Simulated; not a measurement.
**RbMgF3: muon and muonium states**

Aim: the sites at which an implanted muon comes to rest in RbMgF3, and what a muon-spin experiment would see there. The muon is a hydrogen atom in the runs.

Method: DFT, PBE, plane-wave PAW, PAW set soft_2, spin-polarised where the cell is neutral, scalar-relativistic.

## 1. The starting structure

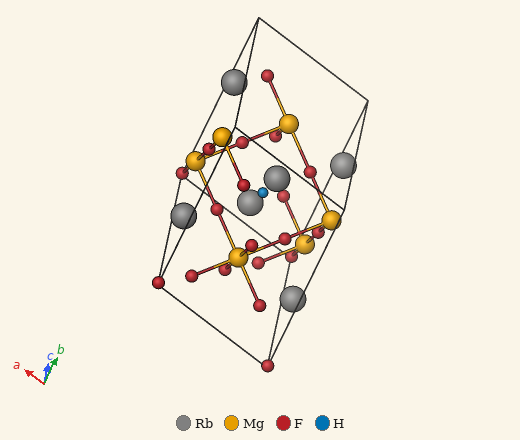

The starting structure, seen from a free direction (rubidium grey, magnesium orange, fluorine red, hydrogen blue). Some periodic images of atoms are drawn too.

The cell holds 21 atoms: 4 Rb, 4 Mg, 12 F and 1 H. Its edges and angles: a = 7.027 Å, b = 7.027 Å, c = 7.027 Å, α = 70.5°, β = 109.5°, γ = 70.5°. It derives from RbMgF3. Nearest the centre at fractional (-0.002, 0.237, 0.753): H21 at 0.00 Å, Rb4 at 1.95 Å, F13 at 1.98 Å, F17 at 2.00 Å, F19 at 2.06 Å, F14 at 2.08 Å, Rb1 at 2.11 Å, Mg5 at 2.81 Å. The cell carries charge +1.

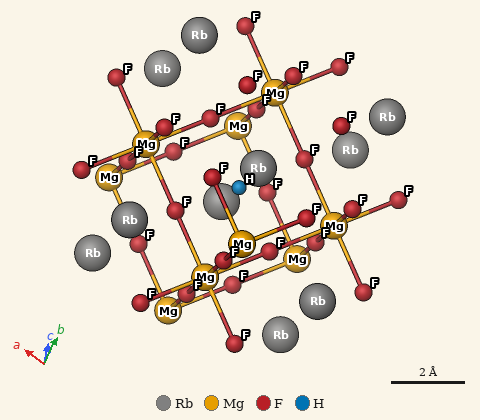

The atoms within 5 Å of the centre.

## 2. Start at (-0.002, 0.237, 0.753), cell charge +1

The muon is put into a void, 1.95 Å from the nearest atom. The cell has one electron fewer, as for a bare positive muon.

Contents of input.yaml:

```yaml
crystal:
  lattice:
    - [-4.056934, 4.056934, -4.056934]
    - [-4.056934, -4.056934, -4.056934]
    - [-4.056934, -4.056934, 4.056934]
  atoms:
    - { symbol: Rb, position: [0.0, 0.5, 0.5] }
    - { symbol: Rb, position: [0.5, 0.5, 0.0] }
    - { symbol: Rb, position: [0.5, 0.0, 0.5] }
    - { symbol: Rb, position: [0.0, 0.0, 0.0] }
    - { symbol: Mg, position: [0.0, 0.0, 0.5] }
    - { symbol: Mg, position: [0.5, 0.0, 0.0] }
    - { symbol: Mg, position: [0.5, 0.5, 0.5] }
    - { symbol: Mg, position: [0.0, 0.5, 0.0] }
    - { symbol: F, position: [0.0, 0.25, 0.25] }
    - { symbol: F, position: [0.5, 0.25, 0.75] }
    - { symbol: F, position: [0.5, 0.75, 0.25] }
    - { symbol: F, position: [0.0, 0.75, 0.75] }
    - { symbol: F, position: [0.75, 0.25, 0.5] }
    - { symbol: F, position: [0.25, 0.25, 0.0] }
    - { symbol: F, position: [0.25, 0.75, 0.5] }
    - { symbol: F, position: [0.75, 0.75, 0.0] }
    - { symbol: F, position: [0.25, 0.0, 0.75] }
    - { symbol: F, position: [0.75, 0.0, 0.25] }
    - { symbol: F, position: [0.75, 0.5, 0.75] }
    - { symbol: F, position: [0.25, 0.5, 0.25] }
    - { symbol: H, position: [-0.00246, 0.23687, 0.75327] }
total_charge: 1
kpoints:
  mp_grid: { grid: [2, 2, 2] }
scf:
  lower_state_search: "off"
  occupations: { method: fermi_dirac, width: 0.02 }
hamiltonian:
  xc: pbe
output:
  efg:
    contact_densities: true
    quadrupole_moments_barn: { Rb: 0.1335, Mg: 0.1994 }
  forces: true
# [... lines on directions and stored grids left out ...]
relax:
  f_tol: 0.03
  max_steps: 35
```

Run with:

```
> dft run input.yaml --threads 2 --pin off --max-ram 5120MiB --backend cpu --events-out ev --progress --plain --runs-dir out
```

Numbers of over 12 decimals in the logs are rounded to 6 here.

What it wrote:

```text
Rb: output.efg is read without spin–orbit coupling, which moves field gradients at and beside such atoms by some per cent and up to a factor of two; PAW files take it under magnetization.noncollinear and magnetization.spin_orbit
Engine: dft, aarch64-unknown-linux-gnu
Pseudopotentials: kind: paw
Pseudopotential: Rb, paw, valence charge 9, recommended cutoff 420 eV (normal), Rb.paw
Pseudopotential: Mg, paw, valence charge 10, recommended cutoff 420 eV (normal), Mg.paw
Pseudopotential: F, paw, valence charge 7, recommended cutoff 420 eV (normal), F.paw
Pseudopotential: H, paw, valence charge 1, recommended cutoff 420 eV (normal), H.paw
Functional definition: PBE
  parameter kappa = 0.804
  parameter beta = 0.066725
  exchange = pbe_x(kappa = kappa, mu = beta*pi^2/3)
  correlation = pbe_c(beta = beta)
Crystal: 21 atoms, lattice volume = 267.088 Å³
Basis set: ecut = 420 eV, 5233 PW (Γ), exchange–correlation on 96×96×96 points (8 copies of the dense FFT grid, shifted against one another)
Bands: 101, of which v1, the nominal top of the filled ones, is band 80 counted from 1 (79 counted from 0)
Symmetry: 1 space group operations
Space group: P1 (ITA 1), of the structure as read, at distance tolerance 6.4e-5 Å
k-points: 8
Non-local potential: Rb, projectors of the file, l = 0: 3, l = 1: 2, l = 2: 2
Non-local potential: Mg, projectors of the file, l = 0: 3, l = 1: 2, l = 2: 1
Non-local potential: F, projectors of the file, l = 0: 2, l = 1: 2, l = 2: 1
Non-local potential: H, projectors of the file, l = 0: 2, l = 1: 1
PAW form: soft (Blöchl's): semilocal exchange-correlation on the pseudo side does not see the compensation charge
PAW one-centre angular grid: Rb, 110 points (default); XC on 64 Gauss nodes
PAW one-centre angular grid: Mg, 110 points (default); XC on 64 Gauss nodes
PAW one-centre angular grid: F, 110 points (default); XC on 64 Gauss nodes
PAW one-centre angular grid: H, 110 points (default); XC on 64 Gauss nodes
Initial density: superposition of atomic densities (neutral atoms scaled as one to the charged cell's electrons: chi_scale 0, normalization atom), corrected by the library's trained network
Initial wavefunctions: pseudopotential atomic-orbital guess
Functional: x = pbe(κ = 0.804, μ = 0.219515), c = pbe(β = 0.066725)
SCF iter   1: F=—  HF=-30515.988952 eV  |F-HF|=—  |Δ(HF+E_count)|=         —  Δρ=3.65e-2  dr2=4.96e0  ethr=1.77e-3  ⟨swp⟩=6.2  Hψ=3450  notcnv=0  defer=65
preconditioner: auto → Resta (q_TF=auto, 2.505 Å⁻¹)  ε∞=2.9  [insulator: Δε(μ)=4.915 eV  Ē_g=18.451 eV  σ=0.020 eV  W_gap=1.00  n_scr=78 (ndim 8)  ℏωp=25.7 eV  f_vac=0.017  D(μ)=0.00/eV (n_scr^D=0)  ε∞_Penn≈2.9]
[...]
--- Forces (eV/Å), atoms counted from 1 ---
  atom   1  Rb    -0.00045533    -0.00030367    -0.00114335
  atom   2  Rb     0.00017291     0.00016756     0.00011125
  atom   3  Rb     0.00018637     0.00015762    -0.00010541
  atom   4  Rb    -0.00049678    -0.00034033     0.00123589
  atom   5  Mg     0.00122601     0.00125220    -0.00002895
  atom   6  Mg    -0.00074636    -0.00047405    -0.00000409
  atom   7  Mg    -0.00017098    -0.00051977    -0.00000154
  atom   8  Mg    -0.00008804     0.00012069     0.00001812
[...]
atom  18  F     -0.00018543    -0.00026498     0.00000552
  atom  19  F     -0.00033448     0.00019335     0.00000654
  atom  20  F      0.00028433     0.00028580     0.00000297
  atom  21  H     -0.00059440    -0.00070589    -0.00011855
  max |Σ_I F_I| component: 2.79e-5 eV/Å
--- PAW observables at the nuclei: V_zz in 10²¹ V/m², potentials from the cell's mean, atoms counted from 1 ---
[...]
atom  20  F  V_zz =    +5.989626   η = 0.2089   by run symmetry: allowed
            electrostatic potential = -738.511189 V   contact ρ = 3126.141833 e/Å³
  atom  21  H  V_zz =    -0.382522   η = 0.8442   by run symmetry: allowed
            electrostatic potential = -35.784608 V   contact ρ = 2.139996 e/Å³
--- Band table (eV; the first three rows and the last of 8) ---
  k-point 0: bands = [... 76 lower, 3.3158, 3.3669, 3.4342, 3.4510, 10.5092, 12.9517, 13.3509, 13.7749, ... 17 higher]
  k-point 1: bands = [... 76 lower, 3.2685, 3.2747, 3.3472, 3.3936, 12.1057, 12.5385, 13.7628, 13.7898, ... 17 higher]
  k-point 2: bands = [... 76 lower, 3.2685, 3.2747, 3.3472, 3.3936, 12.1057, 12.5385, 13.7628, 13.7897, ... 17 higher]
  k-point 7: bands = [... 76 lower, 3.0460, 3.3890, 3.4741, 3.4844, 12.5666, 13.0935, 13.5356, 13.5927, ... 17 higher]
--- Relaxed structure (12 steps of the walk, 11 accepted, 0 SCFs on fresh bases) ---
  F+E_penalty+E_count = -30517.58647389 eV   max|allowed force component| = 1.252e-3 eV/Å
  atoms:
    - { symbol: Rb, position: [-0.000123615, 0.527701, 0.488557] }
    - { symbol: Rb, position: [0.499879, 0.503510, 0.00428406] }
    - { symbol: Rb, position: [0.499880, 0.00350679, 0.504288] }
    - { symbol: Rb, position: [-0.000123886, -0.012216, 0.028473] }
    - { symbol: Mg, position: [-0.00012402, -0.016608, 0.484166] }
    - { symbol: Mg, position: [0.497372, 0.00854217, 0.0068125] }
    - { symbol: Mg, position: [0.502389, 0.506038, 0.509325] }
    - { symbol: Mg, position: [-0.000121062, 0.501798, 0.00257473] }
    - { symbol: F, position: [-0.000115202, 0.248467, 0.259657] }
    - { symbol: F, position: [0.499884, 0.250007, 0.750781] }
    - { symbol: F, position: [0.499885, 0.749998, 0.250791] }
    - { symbol: F, position: [-0.000115933, 0.758874, 0.749249] }
    - { symbol: F, position: [0.801595, 0.239336, 0.541829] }
    - { symbol: F, position: [0.245321, 0.253604, -0.00017637] }
    - { symbol: F, position: [0.261282, 0.749503, 0.511683] }
    - { symbol: F, position: [0.738145, 0.757866, -0.00309082] }
    - { symbol: F, position: [0.198210, 0.041023, 0.740131] }
    - { symbol: F, position: [0.738466, 0.010913, 0.250277] }
    - { symbol: F, position: [0.754428, 0.499056, 0.754382] }
    - { symbol: F, position: [0.261619, 0.496131, 0.258647] }
    - { symbol: H, position: [-9.230859138242842e-5, 0.159820, 0.660630] }
[key lines of the parts left out:]
SCF converged after 5 iterations
Free energy (F): -30517.586474 eV
Fermi energy:    7.003388 eV
```

Elapsed: 74 s, on 2 threads of Arm Neoverse V2, shared host; peak memory 0.72 GiB.

Relaxation path:

```csv
step,energy less that of the first step (eV),largest force component (eV/Å)
1,0.0000,1.7183
2,-0.9119,1.2471
3,-1.6568,1.5451
4,-2.3168,2.2413
5,-2.8052,1.3622
6,-3.2374,0.8324
7,-3.4003,0.5612
8,-3.3966,0.7861
9,-3.4502,0.1372
10,-3.4560,0.0356
11,-3.4562,0.0307
12,-3.4563,0.0013
```

Relaxation step 8 was tried and not accepted.

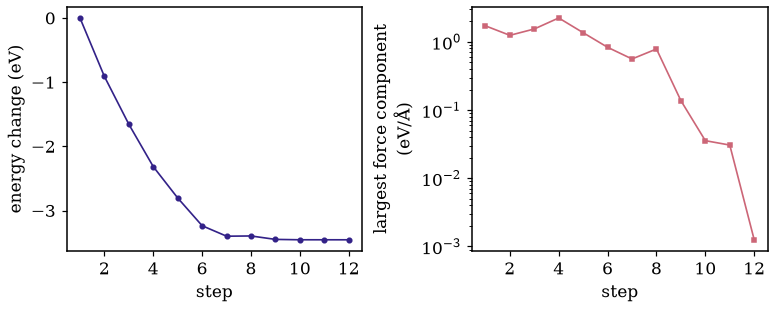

Energy and largest force along the relaxation.

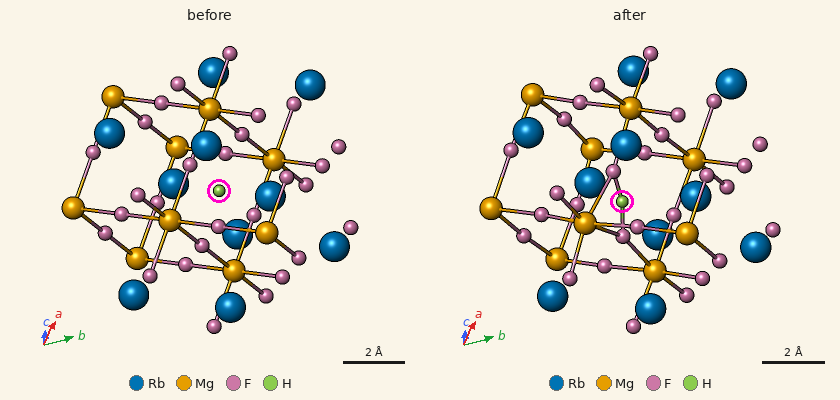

Before and after: the atoms that start within 5 Å of the centre. H21, which moves most, is ringed if it is among them.

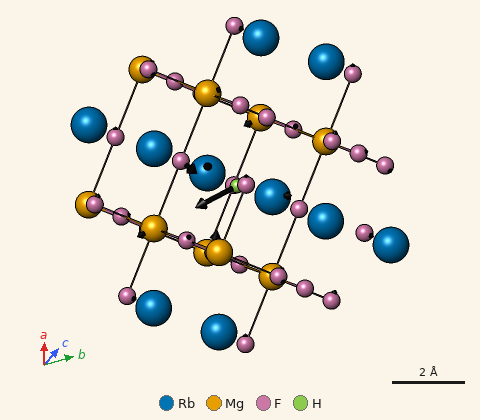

Displacements in the relaxation near the centre, exaggerated; the longest in the cell stands for 0.98 Å.

The atoms that moved most (Å):

```
atom      dx      dy      dz  length
 H21   0.679   0.698  -0.073   0.976
 F17   0.084  -0.336   0.004   0.347
 F13  -0.336   0.083   0.004   0.346
 Rb4  -0.065  -0.066   0.166   0.190
 Mg5   0.132   0.131   0.004   0.186
 Rb1  -0.065  -0.066  -0.158   0.184
 F18   0.001  -0.092   0.004   0.092
 F15  -0.091   0.000   0.004   0.091
```

Final coordinates:

```
Rb Mg F H
1.0
    -4.05693    4.05693   -4.05693
    -4.05693   -4.05693   -4.05693
    -4.05693   -4.05693    4.05693
Rb Mg F H
4 4 12 1
Direct
  0.99988 0.52770 0.48856
  0.49988 0.50351 0.00428
  0.49988 0.00351 0.50429
  0.99988 0.98778 0.02847
  0.99988 0.98339 0.48417
  0.49737 0.00854 0.00681
  0.50239 0.50604 0.50933
  0.99988 0.50180 0.00257
  0.99988 0.24847 0.25966
  0.49988 0.25001 0.75078
  0.49989 0.75000 0.25079
  0.99988 0.75887 0.74925
  0.80160 0.23934 0.54183
  0.24532 0.25360 0.99982
  0.26128 0.74950 0.51168
  0.73815 0.75787 0.99691
  0.19821 0.04102 0.74013
  0.73847 0.01091 0.25028
  0.75443 0.49906 0.75438
  0.26162 0.49613 0.25865
  0.99991 0.15982 0.66063
```

Nearest to the muon at the end: F 1.16 Å, F 1.16 Å, Mg 2.02 Å, Rb 2.46 Å, Rb 2.46 Å, F 2.68 Å. The second moment of the nuclear dipoles gives a zero-field width Δ of 1.465 μs⁻¹; so close to fluorine the signal oscillates rather than decays.

With ¹⁹F at 1.16 Å and ¹⁹F at 1.16 Å as the nearest spin-1/2 nuclei, the zero-field signal is simulated from their dipoles alone.

Zero field, powder, muon with the nuclei of the cluster table alone, static positions. Table of muon polarisation, P(t) by time:

| time (μs) | muon polarisation, P(t) |
| --- | --- |
| 0 | 1 |
| 1 | 0.133 |
| 2 | 0.673 |
| 3 | 0.221 |
| 4 | 0.300 |
| 5 | 0.435 |
| 6 | 0.217 |
| 7 | 0.620 |
| 8 | 0.339 |
| 9 | 0.555 |
| 10 | 0.354 |
| 11 | 0.513 |
| 12 | 0.262 |
| 13 | 0.708 |
| 14 | 0.133 |
| 15 | 0.643 |

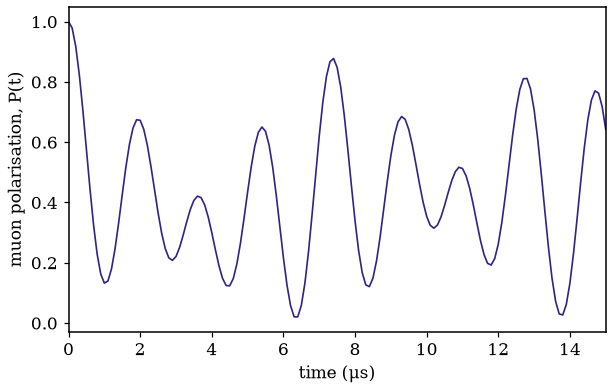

Muon polarisation, P(t), plotted against time.

The relaxation ends 165 meV an atom lower, with a largest force component of 0.0013 eV/Å.

## 3. Start at (-0.002, 0.237, 0.753), neutral cell

The muon is put into a void, 1.95 Å from the nearest atom. The cell keeps the electron, as for muonium.

input.yaml: that of step 2 with these lines changed.

```diff
@@ -26,4 +26,5 @@
     - { symbol: F, position: [0.25, 0.5, 0.25] }
-    - { symbol: H, position: [-0.00246, 0.23687, 0.75327] }
-total_charge: 1
+    - { symbol: H, position: [-0.00246, 0.23687, 0.75327], spin: 0.8 }
+magnetization:
+  spin_polarized: true
 kpoints:
```

What it wrote:

```text
[...]
Crystal: 21 atoms, lattice volume = 267.088 Å³
Basis set: ecut = 420 eV, 5233 PW (Γ), exchange–correlation on 96×96×96 points (8 copies of the dense FFT grid, shifted against one another)
Bands: 102, of which v1, the nominal top of the filled ones, is band 81 counted from 1 (80 counted from 0)
Symmetry: 1 space group operations
[...]
k-points: 8
[...]
Starting moments: Σ|m| = 0.8 μB on 1 of 21 sites
[...]
SCF iter   1: F=—  HF=-30522.170397 eV  |F-HF|=—  |Δ(HF+E_count)|=         —  Δρ=7.19e-2 (↑6.92e-2 ↓7.19e-2)  dr2=4.38e1  dr2_m=7.51e-2  M=1.000 μB ∫|m|=1.008 μB  β_m=1.00  ethr=3.10e-3  ⟨swp⟩=7.8  Hψ=7293  notcnv=0  defer=2
[...]
spin=Collinear: Resta preconditioning applied to the charge; magnetization (m = ρ↑ − ρ↓) channel mixes plain (no charge-response kernel on spin).
[...]
- { symbol: Rb, position: [-6.220685116413385e-5, -0.025331, 0.025077] }
    - { symbol: Mg, position: [-0.000107194, 0.0018639, 0.502653] }
    - { symbol: Mg, position: [0.494994, 0.00183958, -0.00227076] }
    - { symbol: Mg, position: [0.504812, 0.496931, 0.502639] }
    - { symbol: Mg, position: [-0.000107447, 0.496956, -0.00225579] }
    - { symbol: F, position: [-0.000103328, 0.249411, 0.250227] }
    - { symbol: F, position: [0.499933, 0.249385, 0.750199] }
    - { symbol: F, position: [0.499897, 0.749396, 0.250189] }
    - { symbol: F, position: [-0.000103315, 0.749460, 0.750215] }
    - { symbol: F, position: [0.740708, 0.249415, 0.490992] }
    - { symbol: F, position: [0.258707, 0.249414, 0.00898967] }
    - { symbol: F, position: [0.251518, 0.749378, 0.501808] }
    - { symbol: F, position: [0.748334, 0.749378, -0.00137509] }
    - { symbol: F, position: [0.259014, -0.00969941, 0.750183] }
    - { symbol: F, position: [0.748277, 0.000991119, 0.250180] }
    - { symbol: F, position: [0.741014, 0.508300, 0.750183] }
    - { symbol: F, position: [0.251460, 0.497808, 0.250180] }
    - { symbol: H, position: [-0.00035607, 0.248990, 0.749604] }
[key lines of the parts left out:]
SCF converged after 6 iterations
Magnetization: 1.0000 μB (81.0000 up, 80.0000 down)
Free energy (F): -30508.632226 eV
Fermi energy:    7.651525 eV
```

The job ended after 59 s (2 threads; peak memory 0.82 GiB; 1.9 min of CPU time).

The steps of the relaxation:

| step | energy less that of the first step (eV) | largest force component (eV/Å) |
| --- | --- | --- |
| 1 | 0.0000 | 1.9134 |
| 2 | -0.3414 | 0.2809 |
| 3 | -0.3245 | 0.3546 |
| 4 | -0.3829 | 0.0556 |
| 5 | -0.3833 | 0.0017 |

Relaxation step 3 was tried and not accepted.

The atoms that moved most (Å):

```csv
atom,dx,dy,dz,length
Rb4,0.001,0.001,0.205,0.205
Rb1,0.001,0.001,-0.197,0.197
H21,-0.043,-0.026,-0.073,0.088
F13,0.077,0.001,0.004,0.077
F17,0.002,0.075,0.004,0.075
F19,0.002,-0.071,0.004,0.071
F14,-0.069,0.001,0.004,0.070
Mg8,0.022,0.021,0.004,0.031
```

The relaxed structure:

```
Rb Mg F H
1.0
    -4.05693    4.05693   -4.05693
    -4.05693   -4.05693   -4.05693
    -4.05693   -4.05693    4.05693
Rb Mg F H
4 4 12 1
Direct
  0.99994 0.52421 0.47553
  0.49989 0.49938 0.00016
  0.49989 0.99938 0.50016
  0.99994 0.97467 0.02508
  0.99989 0.00186 0.50265
  0.49499 0.00184 0.99773
  0.50481 0.49693 0.50264
  0.99989 0.49696 0.99774
  0.99990 0.24941 0.25023
  0.49993 0.24939 0.75020
  0.49990 0.74940 0.25019
  0.99990 0.74946 0.75021
  0.74071 0.24941 0.49099
  0.25871 0.24941 0.00899
  0.25152 0.74938 0.50181
  0.74833 0.74938 0.99862
  0.25901 0.99030 0.75018
  0.74828 0.00099 0.25018
  0.74101 0.50830 0.75018
  0.25146 0.49781 0.25018
  0.99964 0.24899 0.74960
```

Nearest to the muon at the end: F 2.10 Å, F 2.10 Å, F 2.10 Å, F 2.11 Å, Rb 2.23 Å, Rb 2.23 Å. The cell keeps 1.00 μB; muon coupling A_iso 4730 MHz.

(Continued in part 2 of 2.)

[Logs are printed without paths, hosts, clocks, repeated set-up lines and the standing remarks that a program may print on its own settings, such as how far it seeks lower states.]

[Hosts, paths, dates, database ids (printed as entryN), source tags and the programs' standing remarks are cut or masked in the printed files.]
